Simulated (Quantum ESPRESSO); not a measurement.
# IrO2: valence-band photoemission, part 5 of 22

Aim: the valence spectrum of IrO2 from He I to hard X-rays, and which orbitals make each feature.

From the literature, measured:
- Band energy, d-band center of the valence band photoemission spectrum relative to the Fermi level: -2.78 eV (valence band photoemission, background-corrected; rutile Ir oxide reference; Centroid computed from the measured valence band spectrum; occupied states only, includes O 2p contribution, depends on background and integration range). “Sub-10-nm-sized Au@AuxIr1−x metal-core/alloy-shell nanoparticles as highly durable catalysts for acidic water splitting”, 2024, pmc:10914371.
- Spin–orbit splitting, Ir 4f core level splitting (4f5/2 - 4f7/2), approximate: 3 eV (XPS, monochromatic Al K-alpha; sintered polycrystalline pellet, fractured in vacuum; core-level 4f splitting from peak positions, not a valence band splitting). “Anomalies in the electronic structure of a 5d transition metal oxide, IrO2”, 2021, arxiv:2109.12330.

Quantum ESPRESSO 7.5; DFT, PBE, plane waves, ultrasoft GBRV pseudopotentials, scalar-relativistic (the session's first sound run).

So far. Step 2 (The base run: self-consistent run): The run ends at a pressure of 5.84 GPa, with forces up to 0.087 eV/Å. Step 4 (Projected DOS and spectra): At the Fermi level the DOS is 2.59 states/eV a cell, and on the broadened curves Ir 5d holds 55 % of the total there.

### Step 5. The base run: bands

The bands are solved at chosen points on the fixed potential.

Contents of bands.in:

```
&control
  calculation = 'bands'
  prefix = 'pes'
  outdir = './tmp'
  pseudo_dir = './pp'
  verbosity = 'high'
/
&system
  ibrav = 0
  nat = 6
  ntyp = 3
  ecutwfc = 40.0
  ecutrho = 200.0
  occupations = 'smearing'
  nbnd = 44
  smearing = 'fd'
  degauss = 0.00147
  nspin = 2
  starting_magnetization(1) = 0.04
  starting_magnetization(2) = -0.04
/
&electrons
  conv_thr = 3.6e-08
  mixing_beta = 0.3
  electron_maxstep = 120
  diago_full_acc = .true.
/
ATOMIC_SPECIES
Ir 192.2170 ir_pbe_v1.2.uspp.F.UPF
Ir1 192.2170 ir_pbe_v1.2.uspp.F.UPF
O 15.9990 o_pbe_v1.2.uspp.F.UPF
CELL_PARAMETERS angstrom
 4.505100000 0.000000000 0.000000000
 0.000000000 4.505100000 0.000000000
 0.000000000 0.000000000 3.158600000
ATOMIC_POSITIONS crystal
Ir 0.500000000 0.500000000 0.500000000
Ir1 0.000000000 0.000000000 0.000000000
O 0.807700000 0.192300000 0.500000000
O 0.692300000 0.692300000 0.000000000
O 0.192300000 0.807700000 0.500000000
O 0.307700000 0.307700000 0.000000000
K_POINTS crystal
93
 0.00000000 0.00000000 0.00000000 1
 0.00000000 0.05000000 0.00000000 1
 0.00000000 0.10000000 0.00000000 1
 0.00000000 0.15000000 0.00000000 1
 0.00000000 0.20000000 0.00000000 1
 0.00000000 0.25000000 0.00000000 1
 ! [... 85 more points ...]
 0.50000000 0.50000000 0.45000000 1
 0.50000000 0.50000000 0.50000000 1
```

The run is started by

```
> OMP_NUM_THREADS=1 mpirun -n 4 pw.x -nk 4 -in bands.in > bands.out
```

The log of the run:

```text
[banner, memory and clock lines left out]
Program PWSCF v.7.5 starts

          URL

     Atomic positions and unit cell read from directory:
     ./tmp/pes.save/

     Message from routine setup:
     using ibrav=0 with symmetry is DISCOURAGED, use correct ibrav instead

     G-vector sticks info

     bravais-lattice index     =            0
     lattice parameter (alat)  =       8.5134  a.u.
     unit-cell volume          =     432.6135 (a.u.)^3
     number of atoms/cell      =            6
     number of atomic types    =            3
     number of electrons       =        54.00
     number of Kohn-Sham states=           44
     kinetic-energy cutoff     =      40.0000  Ry
     charge density cutoff     =     200.0000  Ry
     Exchange-correlation= SLA  PW   PBE  PBE
                           (   1   4   3   4   0   0   0)

     celldm(1)=   8.513405  celldm(2)=   0.000000  celldm(3)=   0.000000
     celldm(4)=   0.000000  celldm(5)=   0.000000  celldm(6)=   0.000000

     crystal axes: (cart. coord. in units of alat)
               a(1) = (   1.000000   0.000000   0.000000 )
               a(2) = (   0.000000   1.000000   0.000000 )
               a(3) = (   0.000000   0.000000   0.701117 )

     reciprocal axes: (cart. coord. in units 2 pi/alat)
               b(1) = (  1.000000  0.000000  0.000000 )
               b(2) = (  0.000000  1.000000  0.000000 )
               b(3) = (  0.000000  0.000000  1.426296 )

     PseudoPot. # 1 for Ir read from file:
     ./pp/ir_pbe_v1.2.uspp.F.UPF
     Pseudo is Ultrasoft + core correction, Zval = 15.0
     Generated by new atomic code, or converted to UPF format
     Using radial grid of  983 points,  7 beta functions with:
                l(1) =   0
                l(2) =   0
                l(3) =   1
                l(4) =   1
                l(5) =   1
                l(6) =   2
                l(7) =   2
     Q(r) pseudized with  8 coefficients,  rinner =    1.400   1.400   1.400
                                                       1.400   1.400

     PseudoPot. # 2 for Ir read from file:
     ./pp/ir_pbe_v1.2.uspp.F.UPF
     Pseudo is Ultrasoft + core correction, Zval = 15.0
     Generated by new atomic code, or converted to UPF format
     Using radial grid of  983 points,  7 beta functions with:
                l(1) =   0
                l(2) =   0
                l(3) =   1
                l(4) =   1
                l(5) =   1
                l(6) =   2
                l(7) =   2
     Q(r) pseudized with  8 coefficients,  rinner =    1.400   1.400   1.400
                                                       1.400   1.400

     PseudoPot. # 3 for O  read from file:
     ./pp/o_pbe_v1.2.uspp.F.UPF
     Pseudo is Ultrasoft + core correction, Zval =  6.0
     Generated by new atomic code, or converted to UPF format
     Using radial grid of  737 points,  5 beta functions with:
                l(1) =   0
                l(2) =   0
                l(3) =   1
                l(4) =   1
                l(5) =   2
     Q(r) pseudized with  8 coefficients,  rinner =    0.900   0.900   0.900
                                                       0.900   0.900

     atomic species   valence    mass     pseudopotential
     Ir               15.00   192.21700     Ir( 1.00)
     Ir1              15.00   192.21700     Ir( 1.00)
     O                 6.00    15.99900     O ( 1.00)

     Starting magnetic structure
     atomic species   magnetization
     Ir              0.040
     Ir1            -0.040
     O               0.000

      8 Sym. Ops., with inversion, found

                                    s                        frac. trans.

      isym =  1     identity

 cryst.   s( 1) = (     1          0          0      )
                  (     0          1          0      )
                  (     0          0          1      )

 cart.    s( 1) = (  1.0000000  0.0000000  0.0000000 )
                  (  0.0000000  1.0000000  0.0000000 )
                  (  0.0000000  0.0000000  1.0000000 )

      isym =  2     180 deg rotation - cart. axis [0,0,1]

 cryst.   s( 2) = (    -1          0          0      )
                  (     0         -1          0      )
                  (     0          0          1      )

 cart.    s( 2) = ( -1.0000000  0.0000000  0.0000000 )
                  (  0.0000000 -1.0000000  0.0000000 )
                  (  0.0000000  0.0000000  1.0000000 )

      isym =  3     180 deg rotation - cart. axis [1,1,0]

 cryst.   s( 3) = (     0          1          0      )
                  (     1          0          0      )
                  (     0          0         -1      )

 cart.    s( 3) = (  0.0000000  1.0000000  0.0000000 )
                  (  1.0000000  0.0000000  0.0000000 )
                  (  0.0000000  0.0000000 -1.0000000 )

      isym =  4     180 deg rotation - cart. axis [1,-1,0]

 cryst.   s( 4) = (     0         -1          0      )
                  (    -1          0          0      )
                  (     0          0         -1      )

 cart.    s( 4) = (  0.0000000 -1.0000000  0.0000000 )
                  ( -1.0000000  0.0000000  0.0000000 )
                  (  0.0000000  0.0000000 -1.0000000 )

      isym =  5     inversion

 cryst.   s( 5) = (    -1          0          0      )
[...]
cart.    s( 5) = ( -1.0000000  0.0000000  0.0000000 )
[...]
isym =  6     inv. 180 deg rotation - cart. axis [0,0,1]

 cryst.   s( 6) = (     1          0          0      )
[...]
cart.    s( 6) = (  1.0000000  0.0000000  0.0000000 )
[...]
isym =  7     inv. 180 deg rotation - cart. axis [1,1,0]

 cryst.   s( 7) = (     0         -1          0      )
                  (    -1          0          0      )
                  (     0          0          1      )

 cart.    s( 7) = (  0.0000000 -1.0000000  0.0000000 )
                  ( -1.0000000  0.0000000  0.0000000 )
                  (  0.0000000  0.0000000  1.0000000 )

      isym =  8     inv. 180 deg rotation - cart. axis [1,-1,0]

 cryst.   s( 8) = (     0          1          0      )
                  (     1          0          0      )
                  (     0          0          1      )

 cart.    s( 8) = (  0.0000000  1.0000000  0.0000000 )
                  (  1.0000000  0.0000000  0.0000000 )
                  (  0.0000000  0.0000000  1.0000000 )

   Cartesian axes

     site n.     atom                  positions (alat units)
         1        Ir     tau(   1) = (   0.5000000   0.5000000   0.3505583  )
         2        Ir1    tau(   2) = (   0.0000000   0.0000000   0.0000000  )
         3        O      tau(   3) = (   0.8077000   0.1923000   0.3505583  )
[...]
k(   89) = (   0.5000000   0.5000000   0.3000000), wk =   0.0107527
        k(   90) = (   0.5000000   0.5000000   0.3500000), wk =   0.0107527
        k(   91) = (   0.5000000   0.5000000   0.4000000), wk =   0.0107527
        k(   92) = (   0.5000000   0.5000000   0.4500000), wk =   0.0107527
        k(   93) = (   0.5000000   0.5000000   0.5000000), wk =   0.0107527

     Dense  grid:    20683 G-vectors     FFT dimensions: (  40,  40,  27)

     Smooth grid:    14741 G-vectors     FFT dimensions: (  36,  36,  25)

     Dynamical RAM for                 wfc:       1.24 MB

     Dynamical RAM for     wfc (w. buffer):       1.24 MB

     Dynamical RAM for           str. fact:       0.95 MB

     Dynamical RAM for           local pot:       0.00 MB

     Dynamical RAM for          nlocal pot:       2.65 MB

     Dynamical RAM for                qrad:       4.54 MB

     Dynamical RAM for          rho,v,vnew:       3.87 MB

     Dynamical RAM for           G-vectors:       1.30 MB

     Dynamical RAM for          h,s,v(r/c):       0.35 MB

     Dynamical RAM for          <psi|beta>:       0.06 MB

     Dynamical RAM for                 psi:       2.48 MB

     Dynamical RAM for                hpsi:       2.48 MB

     Dynamical RAM for                spsi:       2.48 MB

     Dynamical RAM for      wfcinit/wfcrot:       2.53 MB

     Dynamical RAM for           addusdens:      20.27 MB

     Check: negative core charge=   -0.000002
     Generating pointlists ...
     new r_m :   0.1795 (alat units)  1.5282 (a.u.) for type    1
     new r_m :   0.1795 (alat units)  1.5282 (a.u.) for type    2
     new r_m :   0.1795 (alat units)  1.5282 (a.u.) for type    3

     The potential is recalculated from file :
     ./tmp/pes.save/charge-density

     negative rho (up, down):  3.108E-01 3.108E-01
     Starting wfcs are   40 randomized atomic wfcs +    4 random wfcs

     Band Structure Calculation
     Davidson diagonalization with overlap

     Computing kpt #:     1  of    47 on this pool

     Computing kpt #:     2  of    47 on this pool

     Computing kpt #:     3  of    47 on this pool

     Computing kpt #:     4  of    47 on this pool

     Computing kpt #:     5  of    47 on this pool

     Computing kpt #:     6  of    47 on this pool

     Computing kpt #:     7  of    47 on this pool

     Computing kpt #:     8  of    47 on this pool

     Computing kpt #:     9  of    47 on this pool

     Computing kpt #:    10  of    47 on this pool

     Computing kpt #:    11  of    47 on this pool

     Computing kpt #:    12  of    47 on this pool

     Computing kpt #:    13  of    47 on this pool

     Computing kpt #:    14  of    47 on this pool

     Computing kpt #:    15  of    47 on this pool

     Computing kpt #:    16  of    47 on this pool

[...]
Computing kpt #:    40  of    47 on this pool

     Computing kpt #:    41  of    47 on this pool

     Computing kpt #:    42  of    47 on this pool

     Computing kpt #:    43  of    47 on this pool

     Computing kpt #:    44  of    47 on this pool

     Computing kpt #:    45  of    47 on this pool

     Computing kpt #:    46  of    47 on this pool

     Computing kpt #:    47  of    47 on this pool

     ethr =  6.67E-11,  avg # of iterations = 34.0

     End of band structure calculation

 ------ SPIN UP ------------

          k = 0.0000 0.0000 0.0000 (  1853 PWs)   bands (ev):

   -36.3200 -36.3200 -36.1930 -36.1766 -36.0648 -36.0647  -7.1331  -5.9308
    -4.8467  -4.8467   4.2268   4.4521   6.0825   6.0825   6.1505   8.8966
     9.1376   9.1377  10.4387  11.0886  11.0887  11.4327  11.6344  11.6345
    11.6806  11.7357  11.8388  14.8429  15.2786  18.1935  18.1936  18.3335
    19.7803  22.5602  22.5602  24.0605  24.0636  26.0138  27.1911  27.3734
    29.3553  29.4317  30.5409  30.7115

          k = 0.0000 0.0500 0.0000 (  1849 PWs)   bands (ev):

   -36.3200 -36.3199 -36.1929 -36.1767 -36.0648 -36.0647  -7.1231  -5.9289
    -4.8608  -4.8530   4.2528   4.4719   6.0847   6.0860   6.1676   8.8855
     9.0906   9.1056  10.3800  10.9731  11.0373  11.4755  11.6592  11.6920
    11.7181  11.7664  11.8896  14.8868  15.2587  18.1775  18.1818  18.3796
    19.7571  22.5623  22.5717  24.0605  24.0637  25.9931  27.1849  27.3576
    29.3794  29.3838  30.5708  30.7264

          k = 0.0000 0.1000 0.0000 (  1847 PWs)   bands (ev):

   -36.3199 -36.3198 -36.1926 -36.1770 -36.0650 -36.0649  -7.0931  -5.9237
    -4.9016  -4.8716   4.3295   4.5304   6.0912   6.0962   6.2186   8.8548
     8.9593   9.0090  10.2315  10.7219  10.9256  11.5724  11.6867  11.7309
    11.8369  11.9316  12.0025  15.0114  15.2029  18.1317  18.1476  18.5141
    19.6879  22.5648  22.6074  24.0604  24.0640  25.9313  27.1703  27.3173
    29.2377  29.4686  30.6600  30.7635

          k = 0.0000 0.1500 0.0000 (  1845 PWs)   bands (ev):

   -36.3197 -36.3196 -36.1921 -36.1775 -36.0652 -36.0651  -7.0438  -5.9170
[...]
29.0396  29.6081  30.8056  30.8104

          k = 0.0000 0.2000 0.0000 (  1849 PWs)   bands (ev):

[...]
28.8168  29.7991  30.8633  31.0042

          k = 0.0000 0.2500 0.0000 (  1847 PWs)   bands (ev):

[...]
28.5960  30.0370  30.9273  31.2517

          k = 0.0000 0.3000 0.0000 (  1851 PWs)   bands (ev):

[...]
28.4026  30.3150  31.0120  31.1459

          k = 0.0000 0.3500 0.0000 (  1841 PWs)   bands (ev):

[...]
28.2803  30.6233  30.6334  31.1278

          k = 0.0000 0.4000 0.0000 (  1835 PWs)   bands (ev):

[...]
28.3277  30.0726  30.9489  31.2836

          k = 0.0000 0.4500 0.0000 (  1828 PWs)   bands (ev):

[...]
28.6024  29.5241  31.2753  31.4866

          k = 0.0000 0.5000 0.0000 (  1826 PWs)   bands (ev):

[...]
29.0225  29.0225  31.5846  31.5846

          k = 0.0500 0.5000 0.0000 (  1826 PWs)   bands (ev):

[...]
28.9771  28.9771  31.6047  31.6047

          k = 0.1000 0.5000 0.0000 (  1828 PWs)   bands (ev):

[...]
28.8825  28.8825  31.6636  31.6636

          k = 0.1500 0.5000 0.0000 (  1834 PWs)   bands (ev):

[...]
28.8090  28.8090  31.7573  31.7573

          k = 0.2000 0.5000 0.0000 (  1834 PWs)   bands (ev):

[...]
28.7937  28.7937  31.8779  31.8779

          k = 0.2500 0.5000 0.0000 (  1826 PWs)   bands (ev):

[...]
28.8397  28.8397  32.0113  32.0113

[...]
28.2763  28.2764  30.1388  30.1389

          k = 0.2000 0.5000 0.7131 (  1860 PWs)   bands (ev):

[...]
28.0714  28.0715  30.6721  30.6722

          k = 0.2500 0.5000 0.7131 (  1864 PWs)   bands (ev):

[...]
27.8161  27.8161  31.1634  31.1635

          k = 0.3000 0.5000 0.7131 (  1848 PWs)   bands (ev):

[...]
27.5515  27.5515  31.4848  31.4849

          k = 0.3500 0.5000 0.7131 (  1848 PWs)   bands (ev):

[...]
27.3024  27.3024  31.6468  31.6469

          k = 0.4000 0.5000 0.7131 (  1840 PWs)   bands (ev):

[...]
27.0912  27.0912  31.7282  31.7282

          k = 0.4500 0.5000 0.7131 (  1832 PWs)   bands (ev):

[...]
26.9438  26.9438  31.7668  31.7668

          k = 0.5000 0.5000 0.7131 (  1848 PWs)   bands (ev):

[...]
8.3253   8.3253   9.6880   9.6881  10.7998  10.7999  12.2589  12.2589
    12.8225  12.8227  13.5476  13.5476  16.3220  16.3221  17.3162  17.3162
    23.3480  23.3480  23.8854  23.8854  24.1304  24.1304  25.7685  25.7685
    26.8897  26.8897  31.7781  31.7781

          k = 0.4500 0.4500 0.7131 (  1830 PWs)   bands (ev):

   -36.3129 -36.3115 -36.2955 -36.2940 -36.0505 -36.0505  -5.6397  -5.5789
    -5.5011  -5.4391   5.7634   5.8313   6.1088   6.2050   6.6218   6.8387
     8.3241   8.3254   9.6560   9.6971  10.7411  10.8169  12.2575  12.2629
    12.5911  12.8346  13.5344  13.7526  16.1157  16.3237  17.3238  17.5316
    23.3545  23.4291  23.8526  23.9279  24.1156  24.1502  25.7081  25.7761
[... further rows ...]
```

The job ended after 45 s (4 MPI ranks of Arm Neoverse V2, shared host).

The electronic bands at the labelled points (eV, zero at the Fermi level; # counts the bands kept):

```
    point  up #15  up #16  up #17  up #18  down #15  down #16  down #17  down #18
        Γ   -2.32   -2.27   -2.16    0.84     -2.32     -2.27     -2.16      0.84
        X   -1.23   -1.23   -0.26   -0.26     -1.23     -1.23     -0.26     -0.26
        M   -2.33   -2.33    0.24    0.24     -2.33     -2.33      0.24      0.24
        Γ   -2.32   -2.27   -2.16    0.84     -2.32     -2.27     -2.16      0.84
        Z   -0.66   -0.66    0.28    0.28     -0.66     -0.66      0.28      0.28
        R   -1.72   -1.72    0.57    0.57     -1.72     -1.72      0.57      0.57
        A   -1.18   -1.18   -0.45   -0.45     -1.18     -1.18     -0.45     -0.45
        Z   -0.66   -0.66    0.28    0.28     -0.66     -0.66      0.28      0.28
jump to X   -1.23   -1.23   -0.26   -0.26     -1.23     -1.23     -0.26     -0.26
        R   -1.72   -1.72    0.57    0.57     -1.72     -1.72      0.57      0.57
jump to M   -2.33   -2.33    0.24    0.24     -2.33     -2.33      0.24      0.24
        A   -1.18   -1.18   -0.45   -0.45     -1.18     -1.18     -0.45     -0.45
```

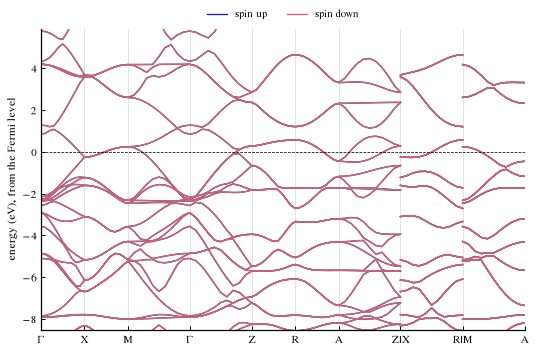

Electronic bands along the path; the two colours are the two spins.

Of the bands kept, 4 cross the Fermi level on this path, both spins counted.

(Part 5 of 22 ends here.)

[Logs are printed without paths, hosts, clocks, repeated set-up lines and the standing remarks that a program may print on its own settings, such as how far it seeks lower states.]

[Hosts, paths, dates, database ids (printed as entryN), source tags and the programs' standing remarks are cut or masked in the printed files.]

[Maps of the electrostatic potential energy from the unnamed code leave out the sawtooth potential of an applied field or a dipole correction, so their vacuum need not be flat; work functions include it.]

[Peak lists hold at most the 14 tallest peaks of each spectrum; further lines can be left out.]
